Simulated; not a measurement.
Single-point calculation, with input and output: LaH$_{3}$O$_{3}$ (charge +1)

System: LaH$_{3}$O$_{3}$, charge +1, multiplicity 2.
Method: UKS PBE0-D4/def2-SVP.

The geometry comes from this level: r2SCAN-D4/def2-SVP.

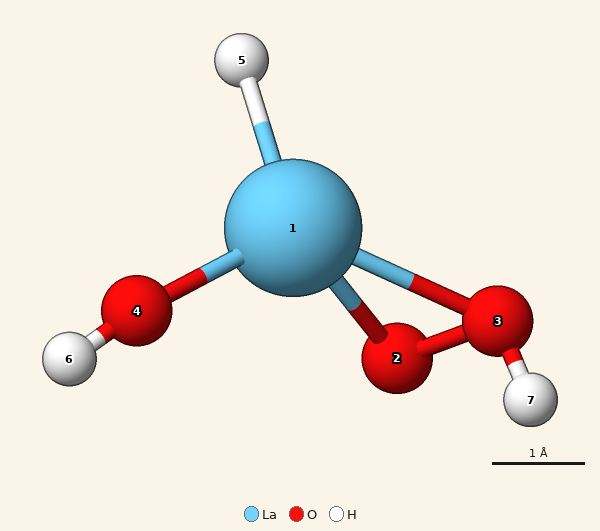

Fig. 1: The input geometry (ball-and-stick view, seen at a tilt; atoms are numbered from 1 in the order of the input). Sticks mark near contacts. Bond lengths as drawn: H–La 2.17 Å, H–O 0.96 to 0.97 Å, La–O 2.16 to 2.51 Å and O–O 1.48 Å.

### Input
```yaml
crystal:
  periodic: [false, false, false]
  atoms:
    - {symbol: La, position_ang: [-0.185511, 0.321187, 0.622450]}
    - {symbol: O, position_ang: [1.405413, 0.193390, -1.026750]}
    - {symbol: O, position_ang: [1.974687, -0.762816, -0.046612]}
    - {symbol: O, position_ang: [-2.186448, -0.130394, -0.065962]}
    - {symbol: H, position_ang: [-0.133825, 2.236519, 1.649579]}
    - {symbol: H, position_ang: [-3.008436, -0.318632, -0.526283]}
    - {symbol: H, position_ang: [2.134121, -1.539263, -0.606432]}
basis:
  gaussian: {orbitals: def2-SVP}
total_charge: 1
magnetization: {spin_polarized: true, initial_magnetization: 1}
hamiltonian: {xc: pbe0, dispersion: d4}
output: {orbitals: {seedname: orbitals}}
```

Run on 4 threads of Arm Neoverse V2, 23 GiB of memory available, shared host.

Run as:
```bash
dft run in.yaml --threads 4 --pin off --events-out ev --progress --plain --max-ram 3916MiB
```

### Log
```
Functional definition: PBE0
  name "PBE0"
  cite "Adamo & Barone, J. Chem. Phys. 110, 6158 (1999) doi:10.1063/1.478522"
  cite "Perdew, Burke & Ernzerhof, Phys. Rev. Lett. 77, 3865 (1996) doi:10.1103/PhysRevLett.77.3865"
  parent pbe
  parameter a = 0.25
  parameter kappa = 0.804
  parameter beta = 0.06672455060314922
  exchange = (1 - a)*pbe_x(kappa = kappa, mu = beta*pi^2/3) + a*exact_x
  correlation = pbe_c(beta = beta)
926 factors; their error is unknown
mean field evaluation 1: about -6976.9976 eV, gradient 9.3e1 eV
mean field evaluation 2: about -6278.7604 eV, gradient 2.9e2 eV
mean field evaluation 4: about -7022.0848 eV, gradient 3.7e1 eV
mean field evaluation 8: about -7028.8411 eV, gradient 9.5e0 eV
mean field evaluation 16: about -7029.4667 eV, gradient 1.0e-1 eV
mean field evaluation 32: about -7028.3697 eV, gradient 1.1e1 eV
mean field -7029.46682676 eV, -258.3281411395 hartree, gradient 2.5e-5 eV, S^2 0.752336; 2 other end points of the search recorded, 0 dependent functions left out
reference -7029.46689642 eV, -258.3281436998 hartree; 19, 18 occupied and 70, 71 virtual orbitals, 926 factors
Total energy: -7029.54548023 eV, -258.3310316016 hartree
```

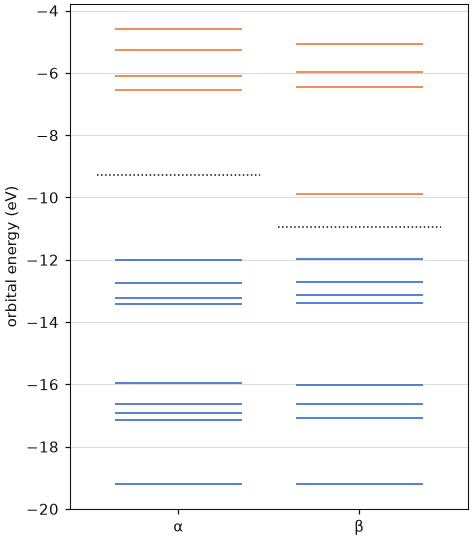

Fig. 2: Orbital energies near the frontier for α and β spins; the dotted line parts filled from empty levels, and levels within 0.02 eV of each other stand side by side. α: highest filled −12.00 eV, lowest empty −6.53 eV, 5.47 eV apart; β: highest filled −11.97 eV, lowest empty −9.90 eV, 2.07 eV apart.

### Summary

```tsv
quantity	value
outcome	converged
total energy	−7029.5455 eV
mean-field energy	−7029.4669 eV
dispersion energy	−0.0786 eV
⟨S²⟩	0.752
SCF solution under orbital rotations	stable
HOMO (either spin)	−11.97 eV
LUMO (either spin)	−9.90 eV
wall time	1.9 s (CPU time 7 s)
peak memory	0.33 GiB
```
